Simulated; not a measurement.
HF: geometry relaxation

- system: HF
- method: RKS PBE0-D4/def2-TZVP

Figures and captions count atoms from 1; the log counts them from 0 in places.

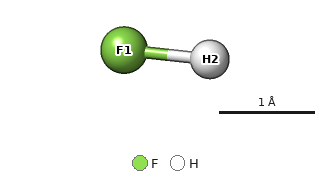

Fig. 1: The starting structure (ball-and-stick view, seen at a tilt; atoms are numbered from 1 in the order of the input).

Input file
```yaml
crystal:
  periodic: [false, false, false]
  atoms:
    - {symbol: F, position_ang: [1.146125, 0.425147, -2.240794]}
    - {symbol: H, position_ang: [0.701134, -0.196153, -1.690466]}
basis:
  gaussian: {orbitals: def2-TZVP}
hamiltonian: {xc: pbe0, dispersion: d4}
relax: {f_tol: 0.005, max_steps: 200}
```

Hardware: 4 threads of AMD EPYC, 31 GiB of memory available, shared host.

Command:
```bash
dft run in.yaml --threads 4 --pin off --events-out ev --progress --plain --max-ram 9574MiB
```

What the program printed
```
Functional definition: PBE0
  name "PBE0"
  cite "Adamo & Barone, J. Chem. Phys. 110, 6158 (1999) doi:10.1063/1.478522"
  cite "Perdew, Burke & Ernzerhof, Phys. Rev. Lett. 77, 3865 (1996) doi:10.1103/PhysRevLett.77.3865"
  parent pbe
  parameter a = 0.25
  parameter kappa = 0.804
  parameter beta = 0.06672455060314922
  exchange = (1 - a)*pbe_x(kappa = kappa, mu = beta*pi^2/3) + a*exact_x
  correlation = pbe_c(beta = beta)
200 factors; their error is unknown
mean field evaluation 1: about -2730.4053 eV, gradient 3.1e1 eV
mean field evaluation 2: about -2729.0637 eV, gradient 4.6e1 eV
mean field evaluation 4: about -2731.7755 eV, gradient 1.3e-1 eV
mean field evaluation 8: about -2731.7881 eV, gradient 1.1e-2 eV
mean field -2731.78812843 eV, -100.3913620472 hartree, gradient 6.8e-6 eV, S^2 0.000000; 0 other end points of the search recorded, 0 dependent functions left out
the calculation of the forces begins
reference -2731.78813718 eV, -100.3913623687 hartree; 5, 5 occupied and 32, 32 virtual orbitals, 200 factors
relax step   1: F+E_penalty+E_count = -2731.78964882 eV  Δ(F+E_penalty+E_count) = +0.000e0 eV  max|allowed force component| = 8.037e-1 eV/Å  Δτ_max = 0.0000 Å  (21 SCF iters, accepted)
these checks for a lower state are left out or cut short: starts, cluster_reference, orbital_swaps, neighbouring_geometries, increment
200 factors; their error is unknown
mean field evaluation 16: about -2731.7884 eV, gradient 3.1e-3 eV
mean field -2731.80104892 eV, -100.3918368667 hartree, gradient 2.4e-5 eV, S^2 0.000000; 0 other end points of the search recorded, 0 dependent functions left out
the calculation of the forces begins
reference -2731.80105743 eV, -100.3918371793 hartree; 5, 5 occupied and 32, 32 virtual orbitals, 200 factors
relax step   2: F+E_penalty+E_count = -2731.80256374 eV  Δ(F+E_penalty+E_count) = -1.291e-2 eV  max|allowed force component| = 1.832e-1 eV/Å  Δτ_max = 0.0085 Å  (25 SCF iters, accepted)
these checks for a lower state are left out or cut short: starts, cluster_reference, orbital_swaps, neighbouring_geometries, increment
200 factors; their error is unknown
mean field -2731.80169787 eV, -100.3918607152 hartree, gradient 2.5e-5 eV, S^2 0.000000; 0 other end points of the search recorded, 0 dependent functions left out
the calculation of the forces begins
reference -2731.80170631 eV, -100.3918610251 hartree; 5, 5 occupied and 32, 32 virtual orbitals, 200 factors
relax step   3: F+E_penalty+E_count = -2731.80321108 eV  Δ(F+E_penalty+E_count) = -6.473e-4 eV  max|allowed force component| = 1.074e-2 eV/Å  Δτ_max = 0.0025 Å  (25 SCF iters, accepted)
these checks for a lower state are left out or cut short: starts, cluster_reference, orbital_swaps, neighbouring_geometries, increment
200 factors; their error is unknown
mean field evaluation 32: about -2731.7890 eV, gradient 2.0e-5 eV
mean field -2731.80169947 eV, -100.3918607737 hartree, gradient 2.5e-5 eV, S^2 0.000000; 0 other end points of the search recorded, 0 dependent functions left out
the calculation of the forces begins
reference -2731.80170791 eV, -100.3918610838 hartree; 5, 5 occupied and 32, 32 virtual orbitals, 200 factors
relax step   4: F+E_penalty+E_count = -2731.80321280 eV  Δ(F+E_penalty+E_count) = -1.720e-6 eV  max|allowed force component| = 4.935e-3 eV/Å  Δτ_max = 0.0002 Å  (25 SCF iters, accepted)
```

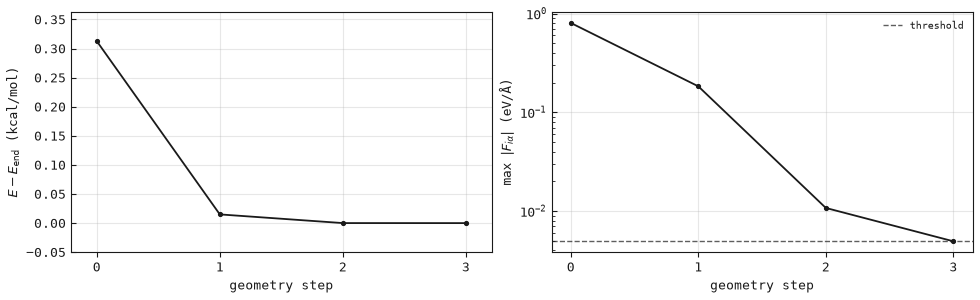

Fig. 2: Progress of the relaxation, step by step (the first geometry is step 0 here and step 1 in the log). The largest moves after the best rigid fit, 0.011 Å, are those of F1 and H2. By element the largest moves are F 0.011 Å, H 0.011 Å. Distances before and after: F1–H2 0.942 → 0.920 Å. Over 3 geometry steps the energy falls by 0.31 kcal/mol. Largest force component: 0.8 eV/Å at the start, 0.0049 eV/Å at the end. (Atoms are counted from 1 in the order of the input.)

```
200 factors; their error is unknown
mean field -2731.80169947 eV, -100.3918607737 hartree, gradient 2.5e-5 eV, S^2 0.000000; 1 other end points of the search recorded, 0 dependent functions left out
the calculation of the forces begins
reference -2731.80170791 eV, -100.3918610838 hartree; 5, 5 occupied and 32, 32 virtual orbitals, 200 factors
Total energy: -2731.80322124 eV, -100.3919166978 hartree
Atom 0 at     1.141028     0.418031    -2.234491 Å, force    -0.003535    -0.004935     0.004372 eV/Å
Atom 1 at     0.706231    -0.189037    -1.696769 Å, force     0.003535     0.004935    -0.004372 eV/Å
Dipole moment:    -0.189415    -0.264463     0.234253 e Å
```

Trajectory as extended XYZ (Å, eV, eV/Å), 4 frames, from step=1 to step=4
```
2
Properties=species:S:1:pos:R:3:forces:R:3 step=1 energy=-2731.78965
F     1.1461    0.4251   -2.2408   -0.5756  -0.8037   0.7119
H     0.7011   -0.1962   -1.6905    0.5756   0.8037  -0.7119
2
Properties=species:S:1:pos:R:3:forces:R:3 step=2 energy=-2731.80256
F     1.1421    0.4195   -2.2358   -0.1312  -0.1832   0.1623
H     0.7052   -0.1905   -1.6954    0.1312   0.1832  -0.1623
2
Properties=species:S:1:pos:R:3:forces:R:3 step=3 energy=-2731.80321
F     1.1409    0.4179   -2.2344    0.0077   0.0107  -0.0095
H     0.7063   -0.1889   -1.6969   -0.0077  -0.0107   0.0095
2
Properties=species:S:1:pos:R:3:forces:R:3 step=4 energy=-2731.80321
F     1.1410    0.4180   -2.2345   -0.0035  -0.0049   0.0044
H     0.7062   -0.1890   -1.6968    0.0035   0.0049  -0.0044
```

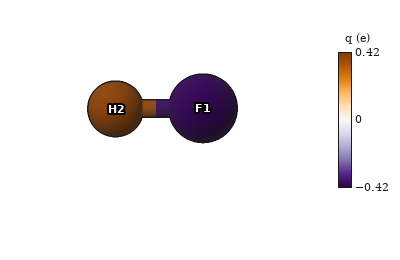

Fig. 3: Mulliken charges, as the colour of each atom (ball-and-stick view, seen at an oblique angle; atoms are numbered from 1 in the order of the input; Mulliken charges depend strongly on the basis). By element: F −0.40 and H +0.40 e.

Results in brief

- outcome: converged
- total energy: −2731.8032 eV
- mean-field energy: −2731.8017 eV
- dispersion energy: −0.0015 eV
- SCF solution under orbital rotations: stable
- largest force (length of the vector) at the end: 0.007 eV/Å
- dipole moment: 1.93 D
- wall time: 0.85 s (CPU time 2.1 s)
- peak memory: 0.42 GiB
